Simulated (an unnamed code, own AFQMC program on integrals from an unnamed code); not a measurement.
# ZrH₂Se₂F (quartet): AFQMC on the coupled-cluster ladder as a fragment species, def2-SVP

Aim: compute ZrH₂Se₂F (quartet) with auxiliary-field quantum Monte Carlo on the same integrals as coupled cluster, and set the energies side by side.

Computed with the unnamed code, Gaussian basis, and an in-house AFQMC program on its integrals; all values are calculated. Level: def2-SVP, frozen cores.

To be run: PBE (unrestricted); CCSD(T) on UHF; r2SCAN (unrestricted); PBE0 (unrestricted); B3LYP (unrestricted); CCSD(T) on UHF; wB97M-V (unrestricted); B2PLYP (unrestricted); CCSD(T) on UHF; PBE (unrestricted); r2SCAN (unrestricted); PBE0 (unrestricted); B3LYP (unrestricted); wB97M-V (unrestricted); B2PLYP (unrestricted); Phaseless AFQMC, CISD trial on UHF.

17 further runs of the same task are left out: 2 that didn't finish, 15 set aside as unsound or not needed.

## Step 1: The geometry

The geometry is a PBE0/def2-SVP stationary point (not a proven minimum). No spin-orbit coupling is included. Elements past krypton take def2 core potentials. The filled d shell of Se may be among the frozen orbitals whatever the setting's name suggests; the logs give the count.

6 atoms, charge 0, spin multiplicity 4.

Atoms are counted from 1 here; the program's logs count them from 0.

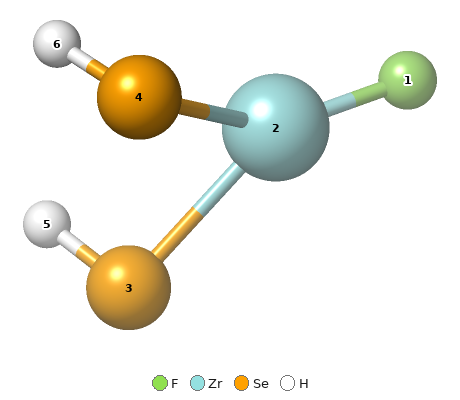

The geometry (fluorine green, zirconium light teal, selenium orange, hydrogen white); atoms are numbered from 1 in the order of the file.

## Step 2: PBE (unrestricted)

Input file in.yaml:

```yaml
crystal:
  periodic: [false, false, false]
  atoms:
    - {symbol: F, position_ang: [0.442704, -3.007738, -0.804429]}
    - {symbol: Zr, position_ang: [0.197892, -1.179440, -0.268520]}
    - {symbol: Se, position_ang: [-1.207923, 0.468051, 1.383618]}
    - {symbol: Se, position_ang: [1.328823, 1.297654, -0.322430]}
    - {symbol: H, position_ang: [-2.024836, 1.040273, 0.289622]}
    - {symbol: H, position_ang: [0.379040, 1.827700, -1.326661]}
basis:
  gaussian: {orbitals: def2-SVP}
magnetization: {spin_polarized: true, initial_magnetization: 3}
hamiltonian: {xc: {name: PBE}}
output: {orbitals: {seedname: orbitals}}
```

Started as:

```sh
$ dft run in.yaml --threads 1 --pin off --events-out ev --progress --plain --max-ram 5120MiB --backend cpu
```

The log of the run:

```text
Functional definition: PBE
  name "PBE"
  cite "Perdew, Burke & Ernzerhof, Phys. Rev. Lett. 77, 3865 (1996) doi:10.1103/PhysRevLett.77.3865"
  parent pbe
  parameter kappa = 0.804
  parameter beta = 0.06672455060314922
  exchange = pbe_x(kappa = kappa, mu = beta*pi^2/3)
  correlation = pbe_c(beta = beta)
1234 factors; their error is unknown
mean field evaluation 1: about -134687.7883 eV, gradient 2.7e1 eV
mean field evaluation 2: about -134638.4580 eV, gradient 1.0e2 eV
mean field evaluation 4: about -134690.3656 eV, gradient 8.1e0 eV
mean field evaluation 8: about -134690.8451 eV, gradient 2.4e-1 eV
mean field evaluation 16: about -134690.6417 eV, gradient 1.4e-3 eV
mean field evaluation 32: about -134688.5779 eV, gradient 3.0e0 eV
mean field evaluation 64: about -134690.5136 eV, gradient 4.2e0 eV
mean field -134690.64173330 eV, -4949.7897871029 hartree, gradient 1.3e-5 eV, S^2 3.753817; 8 other end points of the search recorded, 0 dependent functions left out
reference -134690.64180170 eV, -4949.7897896166 hartree; 47, 44 occupied and 72, 75 virtual orbitals, 1234 factors
Total energy: -134690.64180170 eV, -4949.7897896166 hartree
```

It took 16 s on 1 thread of AMD EPYC 7R13 (Zen 3), shared host; peak memory 2.5 GiB.

From the report: ⟨S²⟩ of the determinant 3.754 (pure quartet: 3.75).

## Step 3: CCSD(T) on UHF

Changes to in.yaml since step 2:

```diff
@@ -12,3 +12,2 @@
 magnetization: {spin_polarized: true, initial_magnetization: 3}
-hamiltonian: {xc: {name: PBE}}
-output: {orbitals: {seedname: orbitals}}
+correlation: {method: ccsd_t, electrons: outside_noble_gas, hamiltonian_folder: ham}
```

Started as:

```sh
$ dft run in.yaml --threads 1 --pin off --events-out ev --progress --plain --max-ram 15360MiB --backend cuda --devices 0, --max-vram 18GiB
```

The log of the run:

```text
Functional definition: HF
  name "HF"
  cite "Fock, Z. Phys. 61, 126 (1930) doi:10.1007/BF01340294"
  parent pbe
  exchange = exact_x
  correlation = 0
1176 factors; integrals over basis functions are off by at most 6.6e-4 eV
mean field evaluation 1: about -134589.7299 eV, gradient 2.4e1 eV
mean field evaluation 2: about -134589.7744 eV, gradient 2.4e1 eV
mean field evaluation 4: about -134593.4020 eV, gradient 3.2e0 eV
mean field evaluation 8: about -134593.6678 eV, gradient 4.4e-1 eV
mean field evaluation 16: about -134593.6928 eV, gradient 2.0e-5 eV
mean field evaluation 32: about -134593.6924 eV, gradient 5.8e-2 eV
mean field evaluation 64: about -134593.6928 eV, gradient 5.6e-5 eV
mean field evaluation 96: about -134593.6856 eV, gradient 4.3e-1 eV
mean field evaluation 128: about -134592.5791 eV, gradient 2.9e0 eV
mean field evaluation 160: about -134593.2331 eV, gradient 7.3e-1 eV
mean field evaluation 192: about -134593.2236 eV, gradient 1.9e-1 eV
mean field evaluation 224: about -134592.5809 eV, gradient 1.3e0 eV
mean field evaluation 256: about -134592.7493 eV, gradient 1.3e-3 eV
mean field evaluation 288: about -134592.2267 eV, gradient 2.7e0 eV
mean field evaluation 320: about -134592.5576 eV, gradient 2.1e0 eV
mean field evaluation 352: about -134591.4053 eV, gradient 6.8e-3 eV
mean field evaluation 384: about -134590.0720 eV, gradient 8.1e0 eV
mean field evaluation 416: about -134590.9343 eV, gradient 2.4e-3 eV
mean field evaluation 448: about -134590.7331 eV, gradient 8.9e-1 eV
mean field evaluation 480: about -134586.5368 eV, gradient 2.4e1 eV
mean field -134593.69283081 eV, -4946.2269806507 hartree, gradient 2.1e-6 eV, S^2 3.780078; 19 other end points of the search recorded, 0 dependent functions left out
determinant -134593.69283081 eV, -4946.2269806507 hartree, with singles and doubles -134607.95610947 eV, -4946.7511464732 hartree
determinant -134593.23477371 eV, -4946.2101473627 hartree, with singles and doubles -134607.48963793 eV, -4946.7340039603 hartree
determinant -134592.74925262 eV, -4946.1923047918 hartree, with singles and doubles -134606.97420209 eV, -4946.7150620427 hartree
determinant -134592.69807242 eV, -4946.1904239539 hartree, with singles and doubles -134606.85004100 eV, -4946.7104992068 hartree
determinant -134592.54490715 eV, -4946.1847952341 hartree, with singles and doubles -134606.76974948 eV, -4946.7075485478 hartree
determinant -134591.40530034 eV, -4946.1429154563 hartree, with singles and doubles -134605.87341602 eV, -4946.6746089006 hartree
determinant -134591.05564631 eV, -4946.1300659078 hartree, with singles and doubles -134605.60697779 eV, -4946.6648174765 hartree
determinant -134590.93427473 eV, -4946.1256055845 hartree, with singles and doubles -134605.38904444 eV, -4946.6568085736 hartree
determinant -134593.69283081 eV, -4946.2269806507 hartree, with singles and doubles -134607.95716663 eV, -4946.7511853234 hartree
determinant -134593.23477371 eV, -4946.2101473627 hartree, with singles and doubles -134607.49029437 eV, -4946.7340280840 hartree
33 core orbitals not correlated: weight in the atoms' cores, before any rotation towards them, 0.615 or more for the frozen orbitals, at most 0.380 for the correlated occupied ones
reference -134593.69283081 eV, -4946.2269806507 hartree; 14, 11 occupied and 72, 75 virtual orbitals, 1176 factors
second order -13.27649617 eV of doubles, -0.00000000 eV of singles
cycle   1  -14.26433348 eV  change    2.3e-6 eV  update   4.4e-6
perturbative correction -0.42524634 eV, -0.0156275148 hartree
Total energy: -134608.38241063 eV, -4946.7668127521 hartree
```

Run time: 30 s. Hardware: 1 × NVIDIA H100 80GB HBM3 with 1 thread of AMD EPYC 7R13 (Zen 3), shared host; peak host memory 2.5 GiB.

From the report: ⟨S²⟩ of the determinant 3.780 (pure quartet: 3.75); correlation -14.6896 eV; T1 0.021; largest double amplitude 0.03.

This run also writes the integrals to the folder ham.

## Step 4: r2SCAN (unrestricted)

Changes to in.yaml since step 3:

```diff
@@ -12,2 +12,2 @@
 magnetization: {spin_polarized: true, initial_magnetization: 3}
-correlation: {method: ccsd_t, electrons: outside_noble_gas, hamiltonian_folder: ham}
+hamiltonian: {xc: {name: r2SCAN}}
```

Started as:

```sh
$ dft run in.yaml --threads 1 --pin off --events-out ev --progress --plain --max-ram 5120MiB --backend cpu
```

The log of the run:

```text
Functional definition: r2SCAN
  name "r2SCAN"
  cite "Furness, Kaplan, Ning, Perdew & Sun, J. Phys. Chem. Lett. 11, 8208 (2020) doi:10.1021/acs.jpclett.0c02405"
  cite "Furness, Kaplan, Ning, Perdew & Sun, J. Phys. Chem. Lett. 11, 9248 (2020) doi:10.1021/acs.jpclett.0c03077"
  parent r2scan
  parameter k0 = 0.174
  parameter k1 = 0.065
  parameter a1 = 4.9479
  exchange = r2scan_x(k0 = k0, k1 = k1, a1 = a1)
  correlation = r2scan_c
1234 factors; their error is unknown
mean field evaluation 1: about -134709.5059 eV, gradient 2.6e1 eV
mean field evaluation 2: about -134673.9320 eV, gradient 9.2e1 eV
mean field evaluation 4: about -134711.8502 eV, gradient 5.0e0 eV
mean field evaluation 8: about -134712.0342 eV, gradient 1.7e-1 eV
mean field evaluation 16: about -134711.8299 eV, gradient 2.3e-3 eV
mean field evaluation 32: about -134711.7565 eV, gradient 9.1e-1 eV
mean field -134711.82992825 eV, -4950.5684389053 hartree, gradient 1.6e-5 eV, S^2 3.757396; 6 other end points of the search recorded, 0 dependent functions left out
reference -134711.82996393 eV, -4950.5684402166 hartree; 47, 44 occupied and 72, 75 virtual orbitals, 1234 factors
Total energy: -134711.82996393 eV, -4950.5684402166 hartree
```

Wall time 30 s (1 thread of AMD EPYC 7R13 (Zen 3), shared host); peak memory 2.5 GiB.

From the report: ⟨S²⟩ of the determinant 3.757 (pure quartet: 3.75).

## Step 5: PBE0 (unrestricted)

Changes to in.yaml since step 4:

```diff
@@ -12,2 +12,3 @@
 magnetization: {spin_polarized: true, initial_magnetization: 3}
-hamiltonian: {xc: {name: r2SCAN}}
+hamiltonian: {xc: {name: PBE0}}
+output: {orbitals: {seedname: orbitals}}
```

Same command.

The log of the run:

```text
Functional definition: PBE0
  name "PBE0"
  cite "Adamo & Barone, J. Chem. Phys. 110, 6158 (1999) doi:10.1063/1.478522"
  cite "Perdew, Burke & Ernzerhof, Phys. Rev. Lett. 77, 3865 (1996) doi:10.1103/PhysRevLett.77.3865"
  parent pbe
  parameter a = 0.25
  parameter kappa = 0.804
  parameter beta = 0.06672455060314922
  exchange = (1 - a)*pbe_x(kappa = kappa, mu = beta*pi^2/3) + a*exact_x
  correlation = pbe_c(beta = beta)
1176 factors; integrals over basis functions are off by at most 6.6e-4 eV
mean field evaluation 1: about -134691.8707 eV, gradient 2.4e1 eV
mean field evaluation 2: about -134684.5231 eV, gradient 5.4e1 eV
mean field evaluation 4: about -134693.9566 eV, gradient 2.6e0 eV
mean field evaluation 8: about -134694.0642 eV, gradient 2.9e-1 eV
mean field evaluation 16: about -134694.0660 eV, gradient 2.6e-3 eV
mean field evaluation 32: about -134694.0660 eV, gradient 5.4e-5 eV
mean field -134694.06596883 eV, -4949.9156254373 hartree, gradient 2.2e-5 eV, S^2 3.757137; 6 other end points of the search recorded, 0 dependent functions left out
reference -134694.06601984 eV, -4949.9156273122 hartree; 47, 44 occupied and 72, 75 virtual orbitals, 1176 factors
Total energy: -134694.06601984 eV, -4949.9156273122 hartree
```

Wall time 21 s (1 thread of AMD EPYC 7R13 (Zen 3), shared host); peak memory 2.5 GiB.

From the report: ⟨S²⟩ of the determinant 3.757 (pure quartet: 3.75).

## Step 6: B3LYP (unrestricted)

Changes to in.yaml since step 5:

```diff
@@ -12,3 +12,2 @@
 magnetization: {spin_polarized: true, initial_magnetization: 3}
-hamiltonian: {xc: {name: PBE0}}
-output: {orbitals: {seedname: orbitals}}
+hamiltonian: {xc: {name: B3LYP}}
```

The command is unchanged.

The log of the run:

```text
Functional definition: B3LYP
  name "B3LYP"
  cite "Stephens, Devlin, Chabalowski & Frisch, J. Phys. Chem. 98, 11623 (1994) doi:10.1021/j100096a001"
  cite "Becke, Phys. Rev. A 38, 3098 (1988) doi:10.1103/PhysRevA.38.3098"
  cite "Lee, Yang & Parr, Phys. Rev. B 37, 785 (1988) doi:10.1103/PhysRevB.37.785"
  cite "Vosko, Wilk & Nusair, Can. J. Phys. 58, 1200 (1980) doi:10.1139/p80-159"
  parameter a0 = 0.2
  parameter ax = 0.72
  parameter ac = 0.81
  exchange = (1 - a0 - ax)*slater_x + ax*b88_x + a0*exact_x
  correlation = (1 - ac)*vwn_rpa_c + ac*lyp_c
1176 factors; integrals over basis functions are off by at most 6.6e-4 eV
mean field evaluation 1: about -134712.3543 eV, gradient 2.6e1 eV
mean field evaluation 2: about -134701.3461 eV, gradient 6.4e1 eV
mean field evaluation 4: about -134714.6264 eV, gradient 3.4e0 eV
mean field evaluation 8: about -134714.7509 eV, gradient 3.1e-1 eV
mean field evaluation 16: about -134714.7517 eV, gradient 2.3e-3 eV
mean field evaluation 32: about -134714.7517 eV, gradient 5.7e-5 eV
mean field -134714.75165742 eV, -4950.6758104720 hartree, gradient 1.6e-5 eV, S^2 3.754980; 6 other end points of the search recorded, 0 dependent functions left out
reference -134714.75195417 eV, -4950.6758213772 hartree; 47, 44 occupied and 72, 75 virtual orbitals, 1176 factors
Total energy: -134714.75195417 eV, -4950.6758213772 hartree
```

It took 20 s on 1 thread of AMD EPYC 7R13 (Zen 3), shared host; peak memory 2.5 GiB.

From the report: ⟨S²⟩ of the determinant 3.755 (pure quartet: 3.75).

## Step 7: CCSD(T) on UHF

Changes to in.yaml since step 6:

```diff
@@ -10,4 +10,4 @@
 basis:
-  gaussian: {orbitals: def2-SVP}
+  gaussian: {orbitals: def2-TZVPP}
 magnetization: {spin_polarized: true, initial_magnetization: 3}
-hamiltonian: {xc: {name: B3LYP}}
+correlation: {method: ccsd_t, electrons: outside_noble_gas}
```

Started as:

```sh
$ dft run in.yaml --threads 1 --pin off --events-out ev --progress --plain --max-ram 15360MiB --backend cuda --devices 0, --max-vram 18GiB
```

The log of the run:

```text
Functional definition: HF
  name "HF"
  cite "Fock, Z. Phys. 61, 126 (1930) doi:10.1007/BF01340294"
  parent pbe
  exchange = exact_x
  correlation = 0
1387 factors; integrals over basis functions are off by at most 7.3e-4 eV
mean field evaluation 1: about -134609.4710 eV, gradient 2.5e1 eV
mean field evaluation 2: about -134609.4910 eV, gradient 2.5e1 eV
mean field evaluation 4: about -134613.3225 eV, gradient 3.5e0 eV
mean field evaluation 8: about -134613.6289 eV, gradient 5.5e-1 eV
mean field evaluation 16: about -134613.6620 eV, gradient 1.6e-6 eV
mean field evaluation 32: about -134613.6594 eV, gradient 1.0e-1 eV
mean field evaluation 64: about -134613.6620 eV, gradient 1.1e-4 eV
mean field evaluation 96: about -134613.2444 eV, gradient 3.8e-1 eV
mean field evaluation 128: about -134613.2224 eV, gradient 5.3e-1 eV
mean field evaluation 160: about -134613.2281 eV, gradient 1.6e-3 eV
mean field evaluation 192: about -134613.0132 eV, gradient 7.2e-1 eV
mean field evaluation 224: about -134612.4541 eV, gradient 1.9e0 eV
mean field evaluation 256: about -134612.5487 eV, gradient 2.6e-1 eV
mean field evaluation 288: about -134612.7160 eV, gradient 5.3e-3 eV
mean field evaluation 320: about -134612.6068 eV, gradient 1.6e-1 eV
mean field evaluation 352: about -134612.7161 eV, gradient 1.9e-2 eV
mean field -134613.66197601 eV, -4946.9608332010 hartree, gradient 4.2e-6 eV, S^2 3.786966; 14 other end points of the search recorded, 0 dependent functions left out
determinant -134613.66197601 eV, -4946.9608332010 hartree, with singles and doubles -134632.11498352 eV, -4947.6389687193 hartree
determinant -134613.22805378 eV, -4946.9448868532 hartree, with singles and doubles -134631.69901246 eV, -4947.6236820647 hartree
determinant -134612.71604617 eV, -4946.9260709207 hartree, with singles and doubles -134631.13763537 eV, -4947.6030518373 hartree
determinant -134612.54902401 eV, -4946.9199329695 hartree, with singles and doubles -134631.04091834 eV, -4947.5994975519 hartree
determinant -134613.66197601 eV, -4946.9608332010 hartree, with singles and doubles -134632.05927427 eV, -4947.6369214422 hartree
determinant -134613.22805378 eV, -4946.9448868532 hartree, with singles and doubles -134631.64110394 eV, -4947.6215539658 hartree
33 core orbitals not correlated: weight in the atoms' cores, before any rotation towards them, 0.532 or more for the frozen orbitals, at most 0.465 for the correlated occupied ones
reference -134613.66197601 eV, -4946.9608332010 hartree; 14, 11 occupied and 164, 167 virtual orbitals, 1387 factors
second order -17.42596534 eV of doubles, -0.00000000 eV of singles
cycle   1  -18.39730175 eV  change   -3.5e-6 eV  update   3.5e-6
perturbative correction -0.79667028 eV, -0.0292770929 hartree
Total energy: -134632.85594804 eV, -4947.6661986631 hartree
```

It took 81 s on 1 × NVIDIA H100 80GB HBM3 with 1 thread of AMD EPYC 7R13 (Zen 3), shared host; peak host memory 2.5 GiB.

From the report: ⟨S²⟩ of the determinant 3.787 (pure quartet: 3.75); correlation -19.1940 eV; T1 0.020; largest double amplitude 0.04.

## Step 8: wB97M-V (unrestricted)

Changes to in.yaml since step 7:

```diff
@@ -10,4 +10,5 @@
 basis:
-  gaussian: {orbitals: def2-TZVPP}
+  gaussian: {orbitals: def2-SVP}
 magnetization: {spin_polarized: true, initial_magnetization: 3}
-correlation: {method: ccsd_t, electrons: outside_noble_gas}
+hamiltonian: {xc: {name: wB97M-V}}
+output: {orbitals: {seedname: orbitals}}
```

Started as:

```sh
$ dft run in.yaml --threads 1 --pin off --events-out ev --progress --plain --max-ram 5120MiB --backend cpu
```

The log of the run:

```text
Functional definition: wB97M-V
  name "wB97M-V"
  cite "Mardirossian & Head-Gordon, J. Chem. Phys. 144, 214110 (2016) doi:10.1063/1.4952647"
  cite "Becke, J. Chem. Phys. 107, 8554 (1997) doi:10.1063/1.475007"
  cite "Vydrov & Van Voorhis, J. Chem. Phys. 133, 244103 (2010) doi:10.1063/1.3521275"
  # Of w^i u^j: cxij and so on, Table III.
  parameter omega = 0.3/bohr
  parameter cx = 0.15
  parameter cx01 = 1.007
  parameter cx10 = 0.259
  parameter css00 = 0.443
  parameter css04 = -1.437
  parameter css10 = -4.535
  parameter css20 = -3.390
  parameter css43 = 4.278
  parameter cos00 = 1.000
  parameter cos10 = 1.358
  parameter cos20 = 2.924
  parameter cos21 = -8.812
  parameter cos60 = -1.390
  parameter cos61 = 9.142
  parameter b = 6.0
  parameter c = 0.01
  gx(w, u) = 1 - cx + cx01*u + cx10*w
  gss(w, u) = css00 + css04*u^4 + css10*w + css20*w^2 + css43*w^4*u^3
  gos(w, u) = cos00 + cos10*w + (cos20 + cos21*u)*w^2 + (cos60 + cos61*u)*w^6
  exchange = spin_sum(e_x_unif_sr(omega)*gx(b97_w, b97_u_x)) + cx*exact_x_sr(omega) + exact_x_lr(omega)
  correlation = spin_sum(e_c_pw_mod_same_spin*gss(b97_w, b97_u_same))
      + integral(e_c_pw_mod_opposite_spin*gos(b97_w_opposite, b97_u_opposite)) + vv10(b, c)
1176 factors; integrals over basis functions are off by at most 6.6e-4 eV
250 factors; integrals over basis functions are off by at most 1.8e-5 eV
mean field evaluation 1: about -134698.7796 eV, gradient 2.5e1 eV
mean field evaluation 2: about -134696.9028 eV, gradient 3.9e1 eV
mean field evaluation 4: about -134701.7107 eV, gradient 1.3e0 eV
mean field evaluation 8: about -134701.8096 eV, gradient 2.7e-1 eV
mean field evaluation 16: about -134701.8256 eV, gradient 2.2e-2 eV
mean field evaluation 32: about -134701.8257 eV, gradient 3.7e-4 eV
mean field -134701.82569752 eV, -4950.2007902070 hartree, gradient 2.2e-5 eV, S^2 3.758053; 6 other end points of the search recorded, 0 dependent functions left out
reference -134701.82576929 eV, -4950.2007928445 hartree; 47, 44 occupied and 72, 75 virtual orbitals, 1176 factors
Total energy: -134701.82576929 eV, -4950.2007928445 hartree
```

It took 98 s on 1 thread of AMD EPYC 7R13 (Zen 3), shared host; peak memory 2.5 GiB.

From the report: ⟨S²⟩ of the determinant 3.758 (pure quartet: 3.75).

## Step 9: B2PLYP (unrestricted)

Changes to in.yaml since step 8:

```diff
@@ -12,3 +12,3 @@
 magnetization: {spin_polarized: true, initial_magnetization: 3}
-hamiltonian: {xc: {name: wB97M-V}}
-output: {orbitals: {seedname: orbitals}}
+hamiltonian: {xc: {name: B2PLYP}}
+correlation: {electrons: outside_noble_gas}
```

The command is unchanged.

The log of the run:

```text
Functional definition: B2PLYP
  name "B2PLYP"
  cite "Grimme, J. Chem. Phys. 124, 034108 (2006) doi:10.1063/1.2148954"
  cite "Becke, Phys. Rev. A 38, 3098 (1988) doi:10.1103/PhysRevA.38.3098"
  cite "Lee, Yang & Parr, Phys. Rev. B 37, 785 (1988) doi:10.1103/PhysRevB.37.785"
  parameter a = 0.53
  parameter c = 0.27
  exchange = (1 - a)*b88_x + a*exact_x
  correlation = (1 - c)*lyp_c + c*(mp2_os + mp2_ss)
1176 factors; integrals over basis functions are off by at most 6.6e-4 eV
mean field evaluation 1: about -134675.5344 eV, gradient 2.4e1 eV
mean field evaluation 2: about -134675.5549 eV, gradient 2.4e1 eV
mean field evaluation 4: about -134677.9841 eV, gradient 2.0e0 eV
mean field evaluation 8: about -134678.0663 eV, gradient 2.4e-1 eV
mean field evaluation 16: about -134678.0737 eV, gradient 9.1e-3 eV
mean field evaluation 32: about -134678.0737 eV, gradient 1.9e-4 eV
mean field evaluation 64: about -134678.0716 eV, gradient 3.0e-1 eV
mean field -134678.07374022 eV, -4949.3279218758 hartree, gradient 5.7e-6 eV, S^2 3.762545; 6 other end points of the search recorded, 0 dependent functions left out
33 core orbitals not correlated: weight in the atoms' cores, before any rotation towards them, 0.814 or more for the frozen orbitals, at most 0.181 for the correlated occupied ones
reference -134678.07392565 eV, -4949.3279286902 hartree; 14, 11 occupied and 72, 75 virtual orbitals, 1176 factors
second order -16.69669201 eV of doubles, -0.00000000 eV of singles
Total energy: -134682.58203249 eV, -4949.4935985610 hartree
```

Run time: 29 s. Hardware: 1 thread of AMD EPYC 7R13 (Zen 3), shared host; peak memory 2.5 GiB.

From the report: ⟨S²⟩ of the determinant 3.763 (pure quartet: 3.75).

(Continued in part 2 of 2.)
